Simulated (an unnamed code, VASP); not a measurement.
**TlBr in two plane-wave programs**

One calculation is typed for both programs; each brings its own data sets and cutoff. How far apart do they land? The cell comes out of the VASP series on this material, whose earlier steps may have relaxed, scaled or displaced it; both programs get it as it stands.

Calculated with the unnamed code; plane waves, with VASP 6.6.1 beside it; band structure at HSE06.

## Step 1: The structure

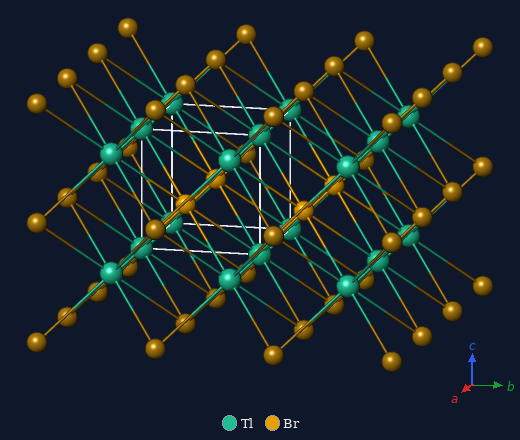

The starting structure, seen slightly off an axis (thallium teal, bromine orange). 2×2×1 cells are drawn. Some periodic images of atoms are drawn too.

## Step 2: VASP: band structure, HSE06

Levels along a path test the potential and the projectors away from the mesh points.

Lines of VASP's logs that name or quote its potential files are left out.

File INCAR:

```
SYSTEM = TlBr
PREC = Accurate
ENCUT = 400
EDIFF = 1E-06
NELM = 100
ISMEAR = 0
SIGMA = 0.02
LREAL = .FALSE.
ALGO = Normal
LHFCALC = .TRUE.
AEXX = 0.25
GGA = PE
HFSCREEN = 0.2
LASPH = .TRUE.
NBANDS = 16
PRECFOCK = Fast
LORBIT = 11
LWAVE = .FALSE.
LCHARG = .FALSE.
KPAR = 4
ISIF = 2
```

File POSCAR:

```
TlBr
1.0
    3.9800000000      0.0000000000      0.0000000000
    0.0000000000      3.9800000000      0.0000000000
    0.0000000000      0.0000000000      3.9800000000
Tl Br
1 1
Direct
    0.0000000000      0.0000000000      0.0000000000
    0.5000000000      0.5000000000      0.5000000000
```

File KPOINTS:

```
Automatic mesh
0
Gamma
4 4 4
0 0 0
```

File KPOINTS_OPT:

```
Line mode
8
Line-mode
Reciprocal
  0.00000000   0.00000000   0.00000000 GAMMA
  0.00000000   0.50000000   0.00000000 X

  0.00000000   0.50000000   0.00000000 X
  0.50000000   0.50000000   0.00000000 M

  0.50000000   0.50000000   0.00000000 M
  0.00000000   0.00000000   0.00000000 GAMMA

  0.00000000   0.00000000   0.00000000 GAMMA
  0.50000000   0.50000000   0.50000000 R

  0.50000000   0.50000000   0.50000000 R
  0.00000000   0.50000000   0.00000000 X

  0.50000000   0.50000000   0.00000000 M
  0.50000000   0.50000000   0.50000000 R
```

The projector-augmented-wave data sets are Tl_d and Br (PBE family, release 64).

Command:

```sh
mpirun -np 4 vasp_std
```

Numbers of over 12 decimals in the logs are rounded to 6 here.

The program printed:

```text
[banner, memory and clock lines left out]
running    4 mpi-ranks, on    1 nodes
 distrk:  each k-point on    1 cores,    4 groups
 distr:  one band on    1 cores,    1 groups

 POSCAR found type information on POSCAR TlBr
 POSCAR found :  2 types and       2 ions
 LDA part: xc-table for (Slater+PW92), standard interpolation
 found WAVECAR, reading the header
 POSCAR, INCAR and KPOINTS ok, starting setup
 FFT: planning ... GRIDC
 FFT: planning ... GRID_SOFT
 FFT: planning ... GRID
 reading WAVECAR
 the WAVECAR file was read successfully
 initial charge from wavefunction
 entering main loop
       N       E                     dE             d eps       ncg     rms          rms(c)
DAV:   1    -0.659903212325E+01   -0.65990E+01   -0.32487E-01   320   0.423E+00    0.844E-01
DAV:   2    -0.660042719507E+01   -0.13951E-02   -0.27738E-02   344   0.837E-01    0.478E-01
DAV:   3    -0.659888236588E+01    0.15448E-02   -0.28276E-03   384   0.382E-01    0.243E-01
DAV:   4    -0.659863281611E+01    0.24955E-03   -0.64159E-04   344   0.170E-01    0.140E-01
DAV:   5    -0.659857566366E+01    0.57152E-04   -0.79638E-05   368   0.633E-02    0.838E-02
DAV:   6    -0.659855186855E+01    0.23795E-04   -0.11119E-05   344   0.269E-02    0.477E-02
DAV:   7    -0.659854326133E+01    0.86072E-05   -0.42320E-06   360   0.152E-02    0.265E-02
DAV:   8    -0.659854048541E+01    0.27759E-05   -0.15949E-06   336   0.904E-03    0.147E-02
DAV:   9    -0.659853976036E+01    0.72506E-06   -0.57833E-07   184   0.553E-03
   1 F= -.65985398E+01 E0= -.65985398E+01  d E =-.806397E-14
 Start KPOINTS_OPT (optional k-point list driver)
k-point batch [1-10\48]
       N       E                     dE             ncg
DAV:   1    -0.328190327436E+02   -0.26349E+04      320
DAV:   2    -0.117657108880E+04   -0.11438E+04      400
DAV:   3    -0.123525581366E+04   -0.58685E+02      376
DAV:   4    -0.123599479317E+04   -0.73898E+00      440
DAV:   5    -0.123599856063E+04   -0.37675E-02      408
DAV:   6    -0.123599860904E+04   -0.48410E-04      384
DAV:   7    -0.123599861011E+04   -0.10749E-05      352
DAV:   8    -0.123599861016E+04   -0.48766E-07      304
[...]
k-point batch [41-48\48]
       N       E                     dE             ncg
DAV:   1     0.706908708142E+03   -0.50947E+04      272
DAV:   2    -0.124237418728E+03   -0.83115E+03      320
DAV:   3    -0.160271192902E+03   -0.36034E+02      296
DAV:   4    -0.160685546905E+03   -0.41435E+00      328
DAV:   5    -0.160687605402E+03   -0.20585E-02      320
DAV:   6    -0.160687625831E+03   -0.20429E-04      320
DAV:   7    -0.160687626170E+03   -0.33883E-06      232
```

Parts of OUTCAR (step 2):

```text
ion  position               nearest neighbor table
   1  0.000  0.000  0.000-   2 3.45   2 3.45   2 3.45   2 3.45   2 3.45   2 3.45   2 3.45   2 3.45

  LATTYP: Found a simple cubic cell.
 ALAT       =     3.9800000000

 Subroutine GETGRP returns: Found 48 space group operations
 (whereof 48 operations were pure point group operations)

The static configuration has the point symmetry O_h .

 Found     10 irreducible k-points:

   k-points           NKPTS =     10   k-points in BZ     NKDIM =     64   number of bands    NBANDS=     16

   dimension x,y,z NGX =    28 NGY =   28 NGZ =   28
   dimension x,y,z NGXF=    56 NGYF=   56 NGZF=   56

   ENCUT  =  400.0 eV  29.40 Ry    5.42 a.u.   6.49  6.49  6.49*2*pi/ulx,y,z

   NELECT =      20.0000    total number of electrons

 k-points in reciprocal lattice and weights: Automatic mesh
   0.00000000  0.00000000  0.00000000       0.016
   0.25000000  0.00000000  0.00000000       0.094
   0.50000000  0.00000000  0.00000000       0.047
   0.25000000  0.25000000  0.00000000       0.188
   0.50000000  0.25000000  0.00000000       0.188
   0.50000000  0.50000000  0.00000000       0.047
   0.25000000  0.25000000  0.25000000       0.125
   0.50000000  0.25000000  0.25000000       0.188
   0.50000000  0.50000000  0.25000000       0.094
   0.50000000  0.50000000  0.50000000       0.016

  exchange ACFDT corr.  =         0.00000000  see jH, gK, PRB 81, 115126

 average (electrostatic) potential at core
       1 -80.0836       2 -58.2732

 E-fermi :   1.9764

 k-point     1 :       0.0000    0.0000    0.0000
  band No.  band energies     occupation
    ...
      6      -9.3990      2.00000
      7      -2.9551      2.00000
      8       0.2670      2.00000
      9       0.2670      2.00000
     10       0.2670      2.00000
     11       9.7284      0.00000
     12       9.7284      0.00000
     13      10.1954      0.00000
     14      10.1954      0.00000
     15      10.1954      0.00000
    ...

 k-point     2 :       0.2500    0.0000    0.0000
  band No.  band energies     occupation
    ...
      6      -9.3963      2.00000
      7      -3.5771      2.00000
      8       0.5157      2.00000
      9       0.5157      2.00000
     10       0.8312      2.00000
     11       6.7818      0.00000
     12       9.3719      0.00000
     13       9.3719      0.00000
     14      10.1278      0.00000
     15      12.4439      0.00000
    ...

 k-point     3 :       0.5000    0.0000    0.0000
  band No.  band energies     occupation
    ...
      6      -9.3937      2.00000
      7      -4.1361      2.00000
      8       0.7914      2.00000
      9       0.7914      2.00000
     10       1.8766      2.00000
     11       4.4456      0.00000
     12       8.5863      0.00000
     13       8.5863      0.00000
     14      10.7901      0.00000
     15      13.2492      0.00000
    ...

  Total        0.3675056      0.3675056      0.3675056      0.0000000      0.0000000     -0.0000000
  in kB        9.3395375      9.3395375      9.3395375      0.0000000      0.0000000     -0.0000000
  external PRESSURE =       9.3395375 kB  Pullay stress =       0.0000000 kB

  energy-cutoff  :      400.00
  volume of cell :       63.04
      direct lattice vectors                 reciprocal lattice vectors
     3.980000000  0.000000000  0.000000000     0.251256281  0.000000000  0.000000000
     0.000000000  3.980000000  0.000000000     0.000000000  0.251256281  0.000000000
     0.000000000  0.000000000  3.980000000     0.000000000  0.000000000  0.251256281

 POSITION                                       TOTAL-FORCE (eV/Angst)
 -----------------------------------------------------------------------------------
      0.00000      0.00000      0.00000         0.000000      0.000000      0.000000
      1.99000      1.99000      1.99000         0.000000      0.000000      0.000000
 -----------------------------------------------------------------------------------
    total drift:                               -0.000001     -0.000001     -0.000001

  FREE ENERGIE OF THE ION-ELECTRON SYSTEM (eV)
  ---------------------------------------------------
  free  energy   TOTEN  =        -6.5985397604 eV

  energy  without entropy=       -6.5985397604  energy(sigma->0) =       -6.59853976

 total charge
# of ion       s       p       d       tot
------------------------------------------
    1        1.339   0.110   9.688  11.136
    2        1.607   3.276   0.006   4.889
--------------------------------------------------
tot          2.946   3.385   9.694  16.025

[... 3 further parts left out ...]
```

The run ends at a pressure of 0.93 GPa.

(Part 1 of 2 ends here.)

[Lines on the potential files, build, host, timing and source positions are cut from VASP's logs without a mark.]

[Logs are printed without paths, hosts, clocks, repeated set-up lines and the standing remarks that a program may print on its own settings, such as how far it seeks lower states.]

[Hosts, paths, dates, database ids (printed as entryN), source tags and the programs' standing remarks are cut or masked in the printed files.]
